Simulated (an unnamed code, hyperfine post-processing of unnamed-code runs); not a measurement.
# Hyperfine shifts in Li2NiPO4F from spin-polarised DFT, part 2 of 2

How far does Ni shift the 7Li, 31P and 19F resonances of Li2NiPO4F at 320 K?

DFT, PBEsol+U, plane-wave PAW, default files, collinear spin, scalar-relativistic.

So far: The starting structure; All moments parallel.

## Step 3: Reversing single moments

Above the ordering point the moments are not free: their couplings set the Weiss constant, which scales every shift. Reversing one ion measures these couplings, and shows at once how much of each shift that ion sends.

input.yaml

```yaml
crystal:
  lattice:
    - [5.308006, 0.0, 0.0]
    - [-0.43681, 5.325741, 0.0]
    - [-2.303856, -2.364901, 6.599833]
  atoms:
    - { symbol: Ni, position: [1.0003734418, 0.9987536591, 0.5112210558], spin: -1.7 }
    - { symbol: Ni, position: [1.0030921793, -0.0007111039, 0.0165221281], spin: 1.7 }
    - { symbol: P, position: [0.3505677512, 0.6448078852, 0.7702436464] }
    - { symbol: P, position: [0.6563115816, 0.3607026599, 0.2641636252] }
    - { symbol: F, position: [0.1329339836, 0.8887073139, 0.2703585387] }
    - { symbol: F, position: [0.8586495089, 0.1181153563, 0.7589494189] }
    - { symbol: O, position: [0.6517868803, 0.7159132703, 0.9072748328] }
    - { symbol: O, position: [0.7031176671, 0.6579823499, 0.3938047702] }
    - { symbol: O, position: [0.3623372072, 0.2730489861, 0.1057974596] }
    - { symbol: O, position: [0.8437383164, 0.3126557297, 0.1371136954] }
    - { symbol: O, position: [0.1469441815, 0.676871267, 0.8848217491] }
    - { symbol: O, position: [0.3067231064, 0.3439256489, 0.6460993703] }
    - { symbol: O, position: [0.7062155582, 0.1972925018, 0.4105027471] }
    - { symbol: O, position: [0.3064749929, 0.8352494663, 0.6438679442] }
    - { symbol: Li, position: [0.7854593507, 0.4545391906, 0.6934070307] }
    - { symbol: Li, position: [0.4850586365, 0.923071842, 0.4611907482] }
    - { symbol: Li, position: [0.5087260114, 0.1943759284, 0.8638046698] }
    - { symbol: Li, position: [0.1193716449, 0.5363330486, 0.1022685696] }
magnetization:
  spin_polarized: true
kpoints:
  mp_grid: { grid: [5, 5, 4] }
scf:
  lower_state_search: "off"
  occupations: { method: fermi_dirac, width: 0.02 }
hamiltonian:
  xc: pbesol
  hubbard: [{ species: Ni, l: d, u_eff: 5 }]
output:
  efg:
    contact_densities: true
    quadrupole_moments_barn: { Ni: 0.162, O: -0.02558, Li: -0.0401 }
  forces: false
```

Launch:

```console
> dft run input.yaml --threads 4 --pin off --max-ram 16384MiB --backend cpu --events-out ev --progress --plain --runs-dir out
```

The program printed:

```text
[a pick of lines, long numbers rounded; other set-up, energy and force rows are left out]
[...]
atom   1  Ni V_zz =    +4.612130   η = 0.6982   by run symmetry: allowed   C_q = +18.0664 MHz
[...]
atom   2  Ni V_zz =    +4.097750   η = 0.7031   by run symmetry: allowed   C_q = +16.0515 MHz
[...]
atom   3  P  V_zz =    +1.135310   η = 0.2532   by run symmetry: allowed
[...]
atom   4  P  V_zz =    +0.592152   η = 0.9271   by run symmetry: allowed
[...]
atom   5  F  V_zz =    +6.678608   η = 0.9020   by run symmetry: allowed
[...]
atom   6  F  V_zz =    -5.893341   η = 0.8001   by run symmetry: allowed
[...]
atom   7  O  V_zz =    +9.347480   η = 0.1322   by run symmetry: allowed   C_q = -5.7816 MHz
[...]
atom   8  O  V_zz =    +9.828284   η = 0.3163   by run symmetry: allowed   C_q = -6.0790 MHz
[...]
atom   9  O  V_zz =    +9.679075   η = 0.1570   by run symmetry: allowed   C_q = -5.9867 MHz
[...]
atom  10  O  V_zz =    +9.637414   η = 0.2188   by run symmetry: allowed   C_q = -5.9609 MHz
[...]
atom  11  O  V_zz =    +9.158922   η = 0.1667   by run symmetry: allowed   C_q = -5.6650 MHz
[...]
atom  12  O  V_zz =    +9.217384   η = 0.1964   by run symmetry: allowed   C_q = -5.7012 MHz
[...]
atom  13  O  V_zz =    +9.584494   η = 0.3004   by run symmetry: allowed   C_q = -5.9282 MHz
[...]
atom  14  O  V_zz =    +9.439537   η = 0.0602   by run symmetry: allowed   C_q = -5.8386 MHz
[...]
atom  15  Li V_zz =    -0.191741   η = 0.4910   by run symmetry: allowed   C_q = +0.1859 MHz
[...]
atom  16  Li V_zz =    -0.134731   η = 0.9968   by run symmetry: allowed   C_q = +0.1306 MHz
[...]
atom  17  Li V_zz =    -0.136709   η = 0.5554   by run symmetry: allowed   C_q = +0.1326 MHz
[...]
atom  18  Li V_zz =    +0.207923   η = 0.4687   by run symmetry: allowed   C_q = -0.2016 MHz
[...]
Occupation matrices written to <dir>
```

The job ended after 64 s (4 threads of Intel Xeon Platinum 8488C (Sapphire Rapids), shared host; peak memory 1.6 GiB).

The parallel state has -19999.6122 eV at zero smearing. Each flip reverses one ion with all its periodic images. It gives an energy and, by half the change of the contact field, the share of that set of ions in each shift at 320 K (ppm; atoms of one site can get unlike shares):

```csv
atom reversed,energy (eV),change (meV),Li(1),Li(2),Li(3),Li(4),P(1),P(2),F(1)
Ni1,-19999.6226,-10.4,-28,-51,0.2,31,2590,2620,7660
Ni2,-19999.6226,-10.4,8.6,51,-30,-45,2960,2870,7840
```

In mean-field theory Θ = ΔE (S + 1) / (6 S k_B), as a plain mean over the flips, not weighted by how often each ion occurs: Θ = -40 K. Couplings between an ion and its own images are missing, but in this cell they lie beyond the nearest magnetic neighbours. Θ = 0 is used for the shifts.

## Step 4: The ladder of functionals

Spin transfer to the ligands hangs on how far the functional delocalises the open shell, so other levels show how much the fields depend on it.

Contact fields (T) with all moments parallel; times on 4 threads of Intel Xeon Platinum 8488C (Sapphire Rapids), shared host. Each level takes the cutoff that its files ask for.

```csv
level,moment (μB),time,Li(1),Li(2),Li(3),Li(4),P(1),P(2)
PBEsol +U Ni 5 eV,4.00,65 s,-0.00688,-2.7e-4,-0.0108,-0.00516,1.98,1.96
r2SCAN +U Ni 1 eV,4.00,94 s,-0.0151,-0.00628,-0.0188,-0.0127,2.05,2.03
LDA +U Ni 4 eV,4.00,60 s,-0.0134,-0.00398,-0.0169,-0.00923,1.98,1.96
```

## Step 5: From fields to shifts

The shift is δ = B · g μB (S + 1) / (3 k_B (T − Θ)) with g = 2; at 320 K and Θ = 0 K one tesla gives 2799 ppm. The anisotropy is a sum over point dipoles on the Ni ions, scaled alike; on atoms bound to Ni, spin in their own p shell adds an anisotropy that this leaves out.

```csv
site,nucleus,δ_iso (ppm),with the calculated Θ,reduced anisotropy (ppm),asymmetry
Li(1),7Li,-19,-17,481,0.08
Li(2),7Li,-0.8,-0.7,899,0.30
Li(3),7Li,-30,-27,514,0.23
Li(4),7Li,-14,-13,779,0.26
P(1),31P,5550,4930,-190,0.12
P(2),31P,5490,4880,-204,0.27
F(1),19F,15500,13800,1540,0.48
F(2),19F,13600,12000,1320,0.55
O(1),17O,12100,10700,1090,0.01
O(2),17O,11100,9900,1090,0.02
O(3),17O,10700,9490,1050,0.01
O(4),17O,9910,8800,1170,0.14
O(5),17O,9280,8240,1160,0.16
O(6),17O,11000,9780,1030,0.02
O(7),17O,9520,8450,1140,0.07
```

The reduced anisotropy is δ_zz − δ_iso, with zz the principal value farthest from δ_iso. The Weiss constant adds its own doubt: exchange couplings from semilocal functionals with a U can miss even their sign, and a Θ lower by 100 K would lower every shift by 24 %.

7Li MAS at 7.05 T (116.7 MHz), 30 kHz, 320 K; contact and dipolar shift alone, no orbital or quadrupolar part; lines under 1.5 % of the strongest are left out. NMR lines, with heights relative to the strongest:

```csv
position (ppm),label,intensity
-785.9,Li(4) -3,1.9
-772.2,Li(2) -3,3.1
-544.6,Li(3) -2,3.5
-533.6,Li(1) -2,2.7
-528.7,Li(4) -2,12
-515.1,Li(2) -2,18
-287.4,Li(3) -1,39
-276.4,Li(1) -1,35
-271.6,Li(4) -1,58
-257.9,Li(2) -1,58
-30.3,Li(3) centre,92
-19.3,Li(1) centre,100
-14.4,Li(4) centre,46
-0.8,Li(2) centre,34
226.9,Li(3) +1,22
237.9,Li(1) +1,20
242.7,Li(4) +1,22
256.4,Li(2) +1,19
484.0,Li(3) +2,10
495.0,Li(1) +2,9.2
499.9,Li(4) +2,21
513.5,Li(2) +2,24
757.0,Li(4) +3,5.5
770.7,Li(2) +3,8.4
1014.2,Li(4) +4,1.5
1027.8,Li(2) +4,2.8
```

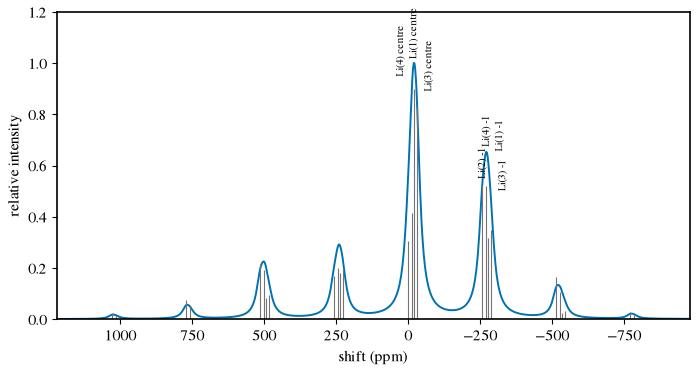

The NMR spectrum, broadened with Lorentzians of width 32 ppm; bars mark the lines.

31P MAS at 7.05 T (121.6 MHz), 30 kHz, 320 K; contact and dipolar shift alone, no orbital or quadrupolar part; lines under 1.5 % of the strongest are left out. Lines of the NMR spectrum (strongest = 100):

```csv
position (ppm),label,intensity
5244.4,P(2) -1,4.2
5306.3,P(1) -1,3.6
5491.1,P(2) centre,98
5552.9,P(1) centre,100
5737.8,P(2) +1,5.3
5799.6,P(1) +1,4.5
```

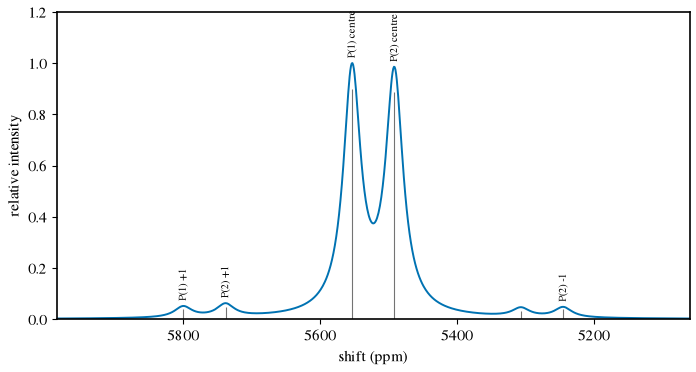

The NMR spectrum, broadened with Lorentzians of width 31 ppm; bars mark the lines.

## Step 6: A run that failed

One trial run was spoilt on purpose (fixed occupations whatever the gap).

Edit input.yaml of step 3 so:

```diff
@@ -6,4 +6,4 @@
   atoms:
-    - { symbol: Ni, position: [1.0003734418, 0.9987536591, 0.5112210558], spin: -1.7 }
-    - { symbol: Ni, position: [1.0030921793, -0.0007111039, 0.0165221281], spin: 1.7 }
+    - { symbol: Ni, position: [1.0003734418, 0.9987536591, 0.5112210558], spin: 2.0 }
+    - { symbol: Ni, position: [1.0030921793, -0.0007111039, 0.0165221281], spin: 2.0 }
     - { symbol: P, position: [0.3505677512, 0.6448078852, 0.7702436464] }
@@ -30,3 +30,4 @@
   lower_state_search: "off"
-  occupations: { method: fermi_dirac, width: 0.02 }
+  occupations: { method: fixed }
+  max_iter: 75
 hamiltonian:
@@ -38,2 +39,2 @@
     quadrupole_moments_barn: { Ni: 0.162, O: -0.02558, Li: -0.0401 }
-  forces: false
+  forces: true
```

The program printed:

```text
Error: inconsistent input (scf.occupations.method, magnetization): a σ = 0 step fill (method: fixed, or a smearing width below the step floor) with no hard lock on the total moment puts the same N_el/2 bands in each spin channel, which gives a total moment of zero, but the starting moments sum to +4.0000 μB; make the starting moments (crystal.atoms[].spin / magnetization.per_species / magnetization.initial_magnetization) sum to zero, or set magnetization.spin_locking.lock_magnetization: hard with an even integer magnetization.initial_magnetization, or use a smearing method with a finite width, such as fermi_dirac
```

Wall time 0.11 s (4 threads); peak memory 0.11 GiB.

The program refused it. It gives no fields.

## Step 7: What came out

| Quantity | Value |
| --- | --- |
| spin of Ni | 1.00 |
| Weiss constant, mean field (rough, not used) | -40 K |
| 7Li contact shift at 320 K, Θ = 0 K | -19, -0.8, -30, -14 ppm |
| 31P contact shift at 320 K, Θ = 0 K | 5550, 5490 ppm |
| 19F contact shift at 320 K, Θ = 0 K | 15500, 13600 ppm |
| 17O contact shift at 320 K, Θ = 0 K | 12100, 11100, 10700, 9910, 9280, 11000, 9520 ppm |

In words: At 320 K the Ni moments shift 7Li on Li(1) by -19 ppm, 7Li on Li(2) by -0.8 ppm, 7Li on Li(3) by -30 ppm, 7Li on Li(4) by -14 ppm, 31P on P(1) by 5550 ppm and 31P on P(2) by 5490 ppm, scaled with a pure Curie law. No measured Weiss constant is at hand, and the one from single flips is too rough to scale with, so the shifts are given for a pure Curie law; each 30 K of Θ would move them by about 9 %. The calculated Θ of -40 K would multiply them by 0.89. Over the levels shown that keep the moment, the field at Li(1) runs from -0.0151 T (r2SCAN +U Ni 1 eV) to -0.00688 T (PBEsol +U Ni 5 eV). The shift of Li(1), Li(3) and Li(4) is negative: the spin density at the nucleus is opposite to the Ni moments, the mark of spin polarisation outweighing delocalisation. All this holds only well above the ordering temperature and the strongest exchange, neither of which is computed. The orbital (chemical) shift and the pseudocontact shift from g anisotropy are not included. g = 2 is used; Ni²⁺ has g near 2.2, which would raise the shifts by about a tenth. For anions bound to the magnetic ion the point-dipole anisotropy lacks the spin in their own p orbitals, and their lines are broad and relax fast. The dipole sum is for a spherical crystallite; bulk susceptibility, which broadens real lines, and quadrupolar couplings are left out.

[Logs are printed without paths, hosts, clocks, repeated set-up lines and the standing remarks that a program may print on its own settings, such as how far it seeks lower states.]

[Hosts, paths, dates, database ids (printed as entryN), source tags and the programs' standing remarks are cut or masked in the printed files.]
